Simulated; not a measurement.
# H_i (antibonding, by N) (+1) in a 72-atom cell of GaN (P6_3mc)

Wanted: the geometry of H_i (antibonding, by N) at charge +1 in GaN (P6_3mc), and the states that it brings. We take a cell of 72 host atoms with 1 H put in.

Calculated with an electronic-structure code; plane-wave PAW DFT, r2SCAN; relaxation and single points of a defect supercell at fixed charge in a uniform background.

## Step 1: The starting structure

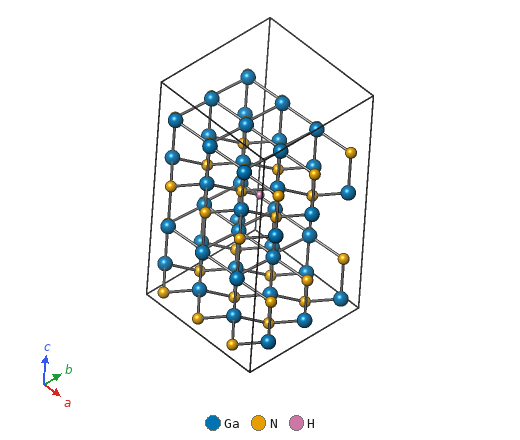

Start, viewed slightly off an axis; gallium blue, nitrogen orange, hydrogen pink. Some periodic images of atoms are drawn too.

The cell holds 73 atoms: 36 Ga, 36 N and 1 H. Cell: a = 9.693 Å, b = 9.693 Å, c = 10.523 Å, α = 90.0°, β = 90.0°, γ = 120.0°. It derives from GaN (space group P6_3mc). Nearest the centre at fractional (0.614, 0.562, 0.405): H73 at 0.00 Å, N35 at 1.04 Å, Ga58 at 1.90 Å, Ga34 at 1.90 Å, Ga33 at 1.91 Å, N67 at 2.45 Å, N43 at 2.45 Å, N60 at 2.80 Å. The cell carries charge +1.

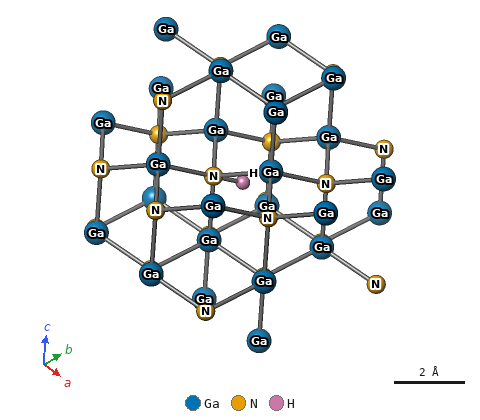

The atoms within 5 Å of the centre.

Coordinates:

```xyz
73
Lattice="9.6931 0.0000 0.0000 -4.8465 8.3944 0.0000 0.0000 0.0000 10.5232" Properties=species:S:1:pos:R:3 pbc="T T T"
Ga    1.6155    0.9327    2.6261
Ga    0.0000    1.8654    5.2569
N     1.6155    0.9327    4.6086
N     0.0000    1.8654    1.9778
Ga    1.6155    0.9327    7.8877
Ga    0.0000    1.8654   10.5185
N     1.6155    0.9327    9.8702
N     0.0000    1.8654    7.2394
Ga    0.0000    3.7309    2.6261
Ga   -1.6155    4.6636    5.2569
N     0.0000    3.7309    4.6086
N    -1.6155    4.6636    1.9778
Ga    0.0000    3.7309    7.8877
Ga   -1.6155    4.6636   10.5185
N     0.0000    3.7309    9.8702
N    -1.6155    4.6636    7.2394
Ga   -1.6155    6.5290    2.6261
Ga   -3.2310    7.4617    5.2569
N    -1.6155    6.5290    4.6086
N    -3.2310    7.4617    1.9778
Ga   -1.6155    6.5290    7.8877
Ga   -3.2310    7.4617   10.5185
N    -1.6155    6.5290    9.8702
N    -3.2310    7.4617    7.2394
Ga    4.8465    0.9327    2.6261
Ga    3.2310    1.8654    5.2569
N     4.8465    0.9327    4.6086
N     3.2310    1.8654    1.9778
Ga    4.8465    0.9327    7.8877
Ga    3.2310    1.8654   10.5185
N     4.8465    0.9327    9.8702
N     3.2310    1.8654    7.2394
Ga    3.2310    3.7309    2.6261
Ga    1.6155    4.6636    5.2569
N     3.2310    3.7309    4.6086
N     1.6155    4.6636    1.9778
Ga    3.2310    3.7309    7.8877
Ga    1.6155    4.6636   10.5185
N     3.2310    3.7309    9.8702
N     1.6155    4.6636    7.2394
Ga    1.6155    6.5290    2.6261
Ga    0.0000    7.4617    5.2569
N     1.6155    6.5290    4.6086
N     0.0000    7.4617    1.9778
Ga    1.6155    6.5290    7.8877
Ga    0.0000    7.4617   10.5185
N     1.6155    6.5290    9.8702
N     0.0000    7.4617    7.2394
Ga    8.0776    0.9327    2.6261
Ga    6.4620    1.8654    5.2569
N     8.0776    0.9327    4.6086
N     6.4620    1.8654    1.9778
Ga    8.0776    0.9327    7.8877
Ga    6.4620    1.8654   10.5185
N     8.0776    0.9327    9.8702
N     6.4620    1.8654    7.2394
Ga    6.4620    3.7309    2.6261
Ga    4.8465    4.6636    5.2569
N     6.4620    3.7309    4.6086
N     4.8465    4.6636    1.9778
Ga    6.4620    3.7309    7.8877
Ga    4.8465    4.6636   10.5185
N     6.4620    3.7309    9.8702
N     4.8465    4.6636    7.2394
Ga    4.8465    6.5290    2.6261
Ga    3.2310    7.4617    5.2569
N     4.8465    6.5290    4.6086
N     3.2310    7.4617    1.9778
Ga    4.8465    6.5290    7.8877
Ga    3.2310    7.4617   10.5185
N     4.8465    6.5290    9.8702
N     3.2310    7.4617    7.2394
H     3.2310    4.7167    4.2662
```

Known beforehand: the electronic dielectric constant, (5.83, 5.83, 6.02), and the static one, (10.10, 10.10, 11.19), computed on the host (DFPT, PBEsol, on the r2SCAN cell), and a cell off the functional's own equilibrium shifts the ionic part.

The relaxed host is scaled by +1.5 % along all axes; the dielectric constants are those of the unstrained host.

The cell's shortest repeat is 9.7 Å.

## Step 2: Geometry, r2SCAN

Each atom starts 0.05 Å or so off its site in a random direction: a symmetric start keeps its symmetry, and would miss off-centre moves and Jahn–Teller distortions. Forces are taken at one point at (¼, ¼, ¼). The cell holds 1 electron fewer than the neutral one, with a uniform background that keeps it neutral on the whole.

qp1.relax/input.yaml reads:

```yaml
crystal:
  lattice:
    - [3.23102163, 0.0, 0.0]
    - [-1.61551082, 2.79814681, 0.0]
    - [0.0, 0.0, 5.26158909]
  atoms:
    - { symbol: Ga, position: [0.66666667, 0.33333333, 0.49910624] }
    - { symbol: Ga, position: [0.33333333, 0.66666667, 0.99910624] }
    - { symbol: "N", position: [0.66666667, 0.33333333, 0.87589376] }
    - { symbol: "N", position: [0.33333333, 0.66666667, 0.37589376] }
  supercell: [3, 3, 2]
  defects:
    - { interstitial: { symbol: H, position: [0.614274, 0.561881, 0.405413] } }
total_charge: 1
basis:
  ecutwfc: 500
  xc_grid: 2
hamiltonian:
  xc: r2scan
  pseudopotentials: { kind: paw, paw: { folder: soft_1 } }
kpoints:
  mp_grid: { grid: [1, 1, 1], shift: [0.25, 0.25, 0.25] }
scf:
  occupations: { method: fixed }
  max_iter: 60
output:
  forces: true
  charged_corrections: { epsilon: [5.83, 5.83, 6.02], static_epsilon: [10.1, 10.1, 11.19] }
relax:
  f_tol: 0.02
  max_steps: 80
  random_displacement: { amplitude: 0.05, seed: 8397 }
checkpoint:
  write: "../qp1.relax.run"
  compress: false
  write_wavefunctions: true
  write_every: 100000
```

Launch:

```bash
dft run input.yaml --threads 8 --pin off --max-ram 15073MiB --backend cpu --events-out ev --progress --plain --runs-dir out
```

Numbers of over 12 decimals in the logs are rounded to 6 here.

Log:

```text
[... repeated set-up lines and file paths are left out, and long positions are rounded to six places ...]
Engine: dft, aarch64-unknown-linux-gnu
Pseudopotentials: kind: paw
Pseudopotential: Ga, paw, valence charge 13, recommended cutoff 500 eV (meta_gga), soft_1/Ga.paw
Pseudopotential: N, paw, valence charge 5, recommended cutoff 500 eV (meta_gga), soft_1/N.paw
Pseudopotential: H, paw, valence charge 1, recommended cutoff 500 eV (meta_gga), soft_1/H.paw
Functional definition: r2SCAN
  parameter k0 = 0.174
  parameter k1 = 0.065
  parameter a1 = 4.9479
  exchange = r2scan_x(k0 = k0, k1 = k1, a1 = a1)
  correlation = r2scan_c
Crystal: 73 atoms, lattice volume = 856.248 Å³
Basis set: ecut = 500 eV, 21801 PW (Γ), exchange–correlation on 144×144×160 points (8 copies of the dense FFT grid, shifted against one another)
Bands: 397, of which v1, the nominal top of the filled ones, is band 324 counted from 1 (323 counted from 0)
Symmetry: 1 space group operations
k-points: 1
Non-local potential: Ga, projectors of the file, l = 0: 2, l = 1: 2, l = 2: 3, l = 3: 1
Non-local potential: N, projectors of the file, l = 0: 2, l = 1: 2, l = 2: 1
Non-local potential: H, projectors of the file, l = 0: 2, l = 1: 1
PAW form: soft (Blöchl's): semilocal exchange-correlation on the pseudo side does not see the compensation charge
PAW frozen core: Ga, regenerated for the run's functional (the file was generated under x = pbe(κ = 0.804, μ = 0.219515), c = pbe(β = 0.066725))
PAW frozen core: N, regenerated for the run's functional (the file was generated under x = pbe(κ = 0.804, μ = 0.219515), c = pbe(β = 0.066725))
PAW one-centre angular grid: Ga, 590 points (default); XC on 160 Gauss nodes
PAW one-centre angular grid: N, 302 points (default); XC on 160 Gauss nodes
PAW one-centre angular grid: H, 302 points (default); XC on 160 Gauss nodes
Initial density: superposition of atomic densities (chi_scale 0.1, normalization cell, long waves kept (reshape's long-wave potential 0.05 eV rms))
Initial wavefunctions: pseudopotential atomic-orbital guess
Functional: x = r2scan, c = r2scan; τ floored in thin density (d = 2e-4 eV/Å³)
SCF iter   1: F=—  HF=-150391.515749 eV  |F-HF|=—  |Δ(HF+E_count)|=         —  Δρ=1.15e-1  dr2=8.80e1  dr2_τ=9.10e0  ethr=3.10e-3  ⟨swp⟩=4.0  Hψ=1025  notcnv=0  defer=69
preconditioner: auto → Resta (q_TF=auto, 2.604 Å⁻¹)  ε∞=4.3  [insulator: Δε(μ)=4.093 eV  Ē_g=17.745 eV  n_scr=242 (ndim 8)  ℏωp=32.3 eV  f_vac=0.000  ε∞_Penn≈4.3]
SCF iter   2: F=—  HF=-150372.409385 eV  |F-HF|=—  |Δ(HF+E_count)|=    1.91e1  Δρ=5.16e-2  dr2=1.24e1  dr2_τ=1.31e0  ethr=3.10e-3  ⟨swp⟩=3.0  Hψ=762  notcnv=0  defer=71
SCF iter   3: F=—  HF=-150373.226966 eV  |F-HF|=—  |Δ(HF+E_count)|=   8.18e-1  Δρ=1.76e-2  dr2=2.11e0  dr2_τ=1.54e-1  ethr=1.92e-3  ⟨swp⟩=2.0  Hψ=435  notcnv=0  defer=70
SCF iter   4: F=—  HF=-150373.063663 eV  |F-HF|=—  |Δ(HF+E_count)|=   1.63e-1  Δρ=3.99e-3  dr2=9.41e-2  dr2_τ=6.08e-3  ethr=3.26e-4  ⟨swp⟩=4.0  Hψ=656  notcnv=0  defer=71
SCF iter   5: F=—  HF=-150373.119269 eV  |F-HF|=—  |Δ(HF+E_count)|=   5.56e-2  Δρ=2.44e-3  dr2=4.81e-2  dr2_τ=6.86e-3  ethr=1.45e-5  ⟨swp⟩=3.0  Hψ=868  notcnv=0  defer=71
SCF iter   6: F=—  HF=-150373.106382 eV  |F-HF|=—  |Δ(HF+E_count)|=   1.29e-2  Δρ=3.61e-4  dr2=1.07e-3  dr2_τ=5.22e-5  ethr=7.42e-6  ⟨swp⟩=3.0  Hψ=765  notcnv=0  defer=71
SCF iter   7: F=—  HF=-150373.107455 eV  |F-HF|=—  |Δ(HF+E_count)|=   1.07e-3  Δρ=1.55e-4  dr2=1.55e-4  dr2_τ=2.23e-5  ethr=1.65e-7  ⟨swp⟩=3.0  Hψ=654  notcnv=0  defer=71
SCF iter   8: F=—  HF=-150373.107456 eV  |F-HF|=—  |Δ(HF+E_count)|=   8.73e-7  Δρ=6.63e-5  dr2=3.63e-5  dr2_τ=1.58e-6  ethr=2.40e-8  ⟨swp⟩=3.0  Hψ=654  notcnv=0  defer=71
SCF iter   9: F=-150373.107465 eV  HF=-150373.107467 eV  |F-HF|=2.39e-6  |Δ(HF+E_count)|=   1.11e-5  Δρ=2.29e-5  dr2=4.26e-6  dr2_τ=4.88e-7  ethr=1.54e-9  ⟨swp⟩=4.0  Hψ=1272  notcnv=0
SCF 1 converged in 9 iterations: F = -150373.107465 eV  dr2 = 4.26e-6
  greatest PAW one-centre occupation: 0.995 electrons in one spin orbital (limit 2), on the Ga atom at site 32 (counted from 0), in its partial waves of l = 2
relax step   1: F+E_penalty+E_count = -150373.10746465 eV  Δ(F+E_penalty+E_count) = +0.000e0 eV  max|allowed force component| = 2.726e0 eV/Å  Δτ_max = 0.0000 Å  (9 SCF iters, dr2 threshold 1.00e-5 eV, accepted)
[... the SCF cycles and remarks between the steps are left out from here to the last step ...]
relax step   2: F+E_penalty+E_count = -150375.15754643 eV  Δ(F+E_penalty+E_count) = -2.050e0 eV  max|allowed force component| = 1.142e0 eV/Å  Δτ_max = 0.1367 Å  (7 SCF iters, dr2 threshold 1.00e-4 eV, accepted)
relax step   3: F+E_penalty+E_count = -150375.31067120 eV  Δ(F+E_penalty+E_count) = -1.531e-1 eV  max|allowed force component| = 5.536e0 eV/Å  Δτ_max = 0.1054 Å  (6 SCF iters, dr2 threshold 8.16e-5 eV, accepted)
relax step   4: F+E_penalty+E_count = -150375.68735315 eV  Δ(F+E_penalty+E_count) = -3.767e-1 eV  max|allowed force component| = 5.734e-1 eV/Å  Δτ_max = 0.1330 Å  (5 SCF iters, dr2 threshold 1.00e-4 eV, accepted)
relax step   5: F+E_penalty+E_count = -150375.71316463 eV  Δ(F+E_penalty+E_count) = -2.581e-2 eV  max|allowed force component| = 1.006e-1 eV/Å  Δτ_max = 0.0449 Å  (6 SCF iters, dr2 threshold 2.06e-5 eV, accepted)
relax step   6: F+E_penalty+E_count = -150375.71724572 eV  Δ(F+E_penalty+E_count) = -4.081e-3 eV  max|allowed force component| = 5.993e-2 eV/Å  Δτ_max = 0.0064 Å  (6 SCF iters, dr2 threshold 6.33e-7 eV, accepted)
relax step   7: F+E_penalty+E_count = -150375.71806625 eV  Δ(F+E_penalty+E_count) = -8.205e-4 eV  max|allowed force component| = 5.356e-2 eV/Å  Δτ_max = 0.0079 Å  (6 SCF iters, accepted)
relax step   8: F+E_penalty+E_count = -150375.71865676 eV  Δ(F+E_penalty+E_count) = -5.905e-4 eV  max|allowed force component| = 2.623e-2 eV/Å  Δτ_max = 0.0135 Å  (5 SCF iters, dr2 threshold 1.02e-6 eV, accepted)
relax step   9: F+E_penalty+E_count = -150375.71866306 eV  Δ(F+E_penalty+E_count) = -6.305e-6 eV  max|allowed force component| = 4.220e-2 eV/Å  Δτ_max = 0.0079 Å  (6 SCF iters, accepted)
relax step  10: F+E_penalty+E_count = -150375.71882953 eV  Δ(F+E_penalty+E_count) = -1.665e-4 eV  max|allowed force component| = 1.205e-2 eV/Å  Δτ_max = 0.0050 Å  (5 SCF iters, dr2 threshold 4.27e-7 eV, accepted)
iter 1 solved again at ethr=1.49e-11 eV; its pass at ethr=3.10e-3 eV (dr2=9.65e-8 eV) is discarded
SCF iter   1: F=—  HF=-150375.718830 eV  |F-HF|=—  |Δ(HF+E_count)|=         —  Δρ=3.72e-6  dr2=9.65e-8  dr2_τ=5.16e-9  ethr=1.49e-11  ⟨swp⟩=1.0  Hψ=999  notcnv=0  defer=67
SCF iter   2: F=-150375.718830 eV  HF=-150375.718830 eV  |F-HF|=1.15e-8  |Δ(HF+E_count)|=   8.76e-9  Δρ=2.26e-6  dr2=3.77e-8  dr2_τ=1.01e-9  ethr=1.49e-11  ⟨swp⟩=3.0  Hψ=1049  notcnv=0
SCF 11 converged in 2 iterations: F = -150375.718830 eV  dr2 = 3.77e-8
relax step  11: F+E_penalty+E_count = -150375.71882955 eV  Δ(F+E_penalty+E_count) = -2.101e-8 eV  max|allowed force component| = 1.205e-2 eV/Å  Δτ_max = 0.0000 Å  (2 SCF iters, accepted)
NSCF: frozen V_eff on 1 k-points
the band table was solved once a step of the walk had ended and its energy, with any forces and stress, was formed, with the checks that follow a solve (1499 applications of the Hamiltonian). They found nothing against the state; [...]
iter 1 solved again at ethr=5.82e-12 eV; its pass at ethr=3.10e-3 eV (dr2=3.77e-8 eV) is discarded
SCF iter   1: F=—  HF=-150375.718830 eV  |F-HF|=—  |Δ(HF+E_count)|=         —  Δρ=2.26e-6  dr2=3.77e-8  dr2_τ=1.01e-9  ethr=5.82e-12  ⟨swp⟩=1.0  Hψ=1103  notcnv=0
SCF iter   2: F=-150375.718830 eV  HF=-150375.718830 eV  |F-HF|=6.08e-9  |Δ(HF+E_count)|=   9.08e-9  Δρ=1.44e-6  dr2=1.66e-8  dr2_τ=3.85e-10  ethr=5.81e-12  ⟨swp⟩=3.0  Hψ=942  notcnv=0
SCF 12 converged in 2 iterations: F = -150375.718830 eV  dr2 = 1.66e-8
NSCF: frozen V_eff on 1 k-points
the band table was solved once a step of the walk had ended and its energy, with any forces and stress, was formed, with the checks that follow a solve (1123 applications of the Hamiltonian). They found nothing against the state; [...]
SCF converged after 2 iterations
Free energy (F): -150375.718830 eV
Harris-Foulkes:  -150375.718830 eV  (|F-HF|=6.08e-9)
Internal energy: -150375.718830 eV  (E = F + TS)
E sigma→0 (E₀):  -150375.718830 eV
Fermi energy:    8.518001 eV
--- Per-component energies (eV) ---
  E_band       = -926.508866
  E_kinetic    = 8594.129013
  E_local      = -52238.422734  (includes V_loc(G=0)·N_el)
  E_nonlocal   = -1914.230091
  E_hartree    = 32819.233716
  E_xc         = -4147.824637
  E_vxc        = -5009.026148  (∫ρ·V_xc dr)
  E_paw        = -77085.847348  (= ΣΔE_a)
  E_vpaw       = -16271.159306  (= ΣTr[D̂ρ^β])
  E_aug_tail   = 0.000401  (compensation charges beyond the density's cutoff)
  E_vtau       = 273.733034  (kinetic-family band-sum trace: ∫τ·v_τ [+ j·A + Jᵃ·Aᵃ] dr)
  E_ewald      = -56378.182465
  E_core_change = -24.574685  (= ΣΔE_core)
  E_smearing   = -0.000000  (= −TS)
  E_closure    = 0.000000  (closes the sum)
  E_deformation_potential = 17.339151  (in the stress; not in F)
  Σ components = -150375.718830   (vs F -150375.718830, Δ=0.00e0)
--- Forces (eV/Å), atoms counted from 1 ---
  atom   1  Ga    -0.00104100    -0.00287605     0.00377333
  atom   2  Ga    -0.00079828    -0.00103172    -0.00245404
  [... 30 atoms left out ...]
  atom  33  Ga    -0.00055862    -0.00103092     0.00139504
  atom  34  Ga    -0.00550145     0.00238592    -0.00138163
  atom  35  N      0.01112688     0.00650423    -0.00738451
  atom  36  N      0.00043373    -0.00175603     0.00152452
  [... 6 atoms left out ...]
  atom  43  N      0.00043907     0.00130276    -0.00162342
  [... 14 atoms left out ...]
  atom  58  Ga     0.00317582    -0.00175023    -0.00295378
  [... 1 atom left out ...]
  atom  60  N      0.00082355    -0.00128789    -0.00299775
  [... 5 atoms left out ...]
  atom  66  Ga    -0.00186210     0.00841651    -0.00232705
  atom  67  N      0.00112158     0.00133723    -0.00234708
  [... 5 atoms left out ...]
  atom  73  H     -0.00724157    -0.01210311     0.00557459
  max |Σ_I F_I| component: 5.21e-3 eV/Å
--- Charged-cell corrections in eV (Makov–Payne, q = +1.000 e, ε = [10.100, 10.100, 11.190]) ---
  F (periodic)     = -150375.718830  (uncorrected; the corrections below are reported, never added to it)
  E_corr1          = +0.206775  (monopole, q²α_M/2ε̄L, of the cell on which ε is isotropic)
  F Makov-Payne    = -150375.512054  (F + E_corr1; no measured alignment; for a localised charge, not one spread in a band: unchecked)
  no potential alignment in this run, which stands beside a crystal: run the host's input off dft write-host-input, and read the two finished runs by dft place-levels (neither reads a slab, a wire or a sheet, whose cell leaves a vacuum)
--- Band table (eV) ---
  k-point 0: bands = ["-8.3920", "-7.4026", "-7.2491", "-7.2214", [... 389 left out ...] "17.5667", "17.7607", "17.9413", "18.0394"]
--- Relaxed structure (11 steps of the walk, 11 accepted, 0 SCFs on fresh bases) ---
  F+E_penalty+E_count = -150375.71882955 eV   max|allowed force component| = 1.205e-2 eV/Å
  atoms:
    - { symbol: Ga, position: [0.220574, 0.109147, 0.247447] }
    - { symbol: Ga, position: [0.108979, 0.221456, 0.499922] }
    [... 30 atoms left out ...]
    - { symbol: Ga, position: [0.552846, 0.437794, 0.234199] }
    - { symbol: Ga, position: [0.432471, 0.558017, 0.506464] }
    - { symbol: N, position: [0.565374, 0.462846, 0.433186] }
    - { symbol: N, position: [0.443710, 0.553498, 0.186587] }
    [... 6 atoms left out ...]
    - { symbol: N, position: [0.554120, 0.776415, 0.438063] }
    [... 14 atoms left out ...]
    - { symbol: Ga, position: [0.792433, 0.558020, 0.506589] }
    [... 1 atom left out ...]
    - { symbol: N, position: [0.777598, 0.553667, 0.186463] }
    [... 5 atoms left out ...]
    - { symbol: Ga, position: [0.777372, 0.888587, 0.500529] }
    - { symbol: N, position: [0.888242, 0.776359, 0.437826] }
    [... 5 atoms left out ...]
    - { symbol: H, position: [0.623728, 0.578879, 0.399637] }
```

Run time: 3.1 min. Hardware: 8 threads of Arm Neoverse V1, shared host; peak memory 2.9 GiB; 24 min of CPU time.

Relaxation path:

```csv
step,energy less that of the first step (eV),largest force component (eV/Å)
1,0.0000,2.7259
2,-2.0501,1.1424
3,-2.2032,5.5362
4,-2.5799,0.5734
5,-2.6057,0.1006
6,-2.6098,0.0599
7,-2.6106,0.0536
8,-2.6112,0.0262
9,-2.6112,0.0422
10,-2.6114,0.0121
11,-2.6114,0.0120
```

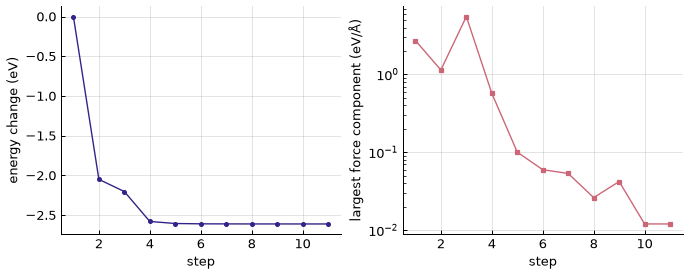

Energy and largest force along the relaxation.

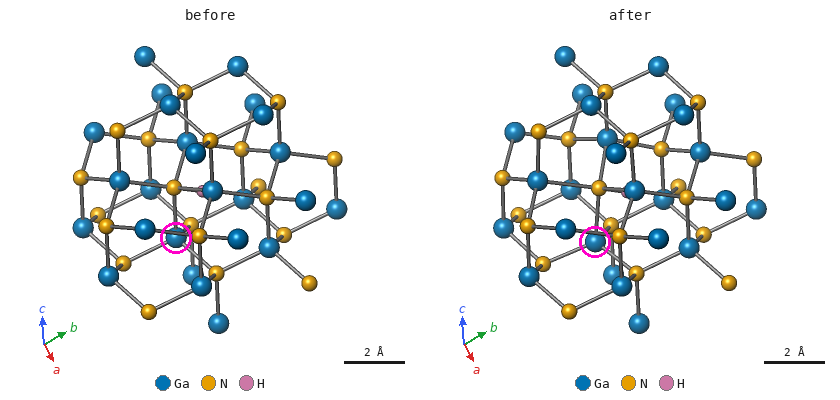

Before and after: the atoms that start within 5 Å of the centre. Ga33, which moves most, is ringed if it is among them. H lies hidden behind other atoms in this view.

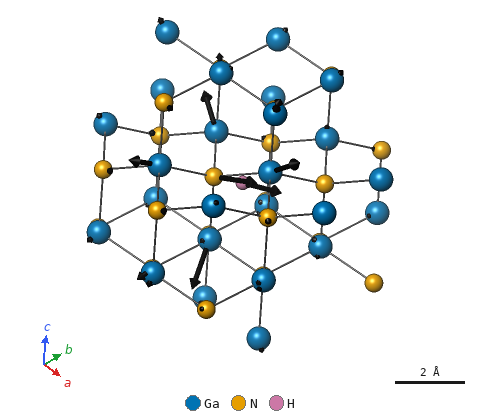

Displacements in the relaxation from the typed sites near the centre, exaggerated, the mean shift taken out; the longest in the cell stands for 0.16 Å.

The atoms that moved most (Å, from the sites as typed, ahead of the random displacement, the mean shift of all atoms taken out):

```csv
atom,dx,dy,dz,length
Ga33,0.004,-0.053,-0.156,0.165
N35,0.004,0.158,-0.045,0.164
H73,0.008,0.146,-0.055,0.156
Ga34,-0.130,0.024,0.078,0.153
Ga58,0.128,0.024,0.079,0.153
Ga26,-0.005,-0.097,0.027,0.100
N28,0.002,-0.040,-0.022,0.046
N64,0.017,0.001,0.031,0.035
```

The largest force component ends at 0.0120 eV/Å, within the tolerance of 0.02 eV/Å. The energy fell by 2.61 eV, counted from the randomly displaced start.

Neighbours of H73 at the end:

```csv
atom,distance (Å)
N35,1.036
Ga58,2.077
Ga34,2.090
Ga33,2.106
N67,2.343
N43,2.362
N60,2.771
N36,2.775
Ga66,2.808
Ga65,2.812
Ga41,2.817
```

(Part 1 of 2 ends here.)

[Logs are printed without paths, hosts, clocks, repeated set-up lines and the standing remarks that a program may print on its own settings, such as how far it seeks lower states.]

[Hosts, paths, dates, database ids (printed as entryN), source tags and the programs' standing remarks are cut or masked in the printed files.]

[A defect's name tells the site on which it was built; relaxed atoms can leave that site.]

[For some hosts the program warned that the k-mesh of the response run may be too coarse for force constants and the static dielectric constant; such warnings are not shown here.]
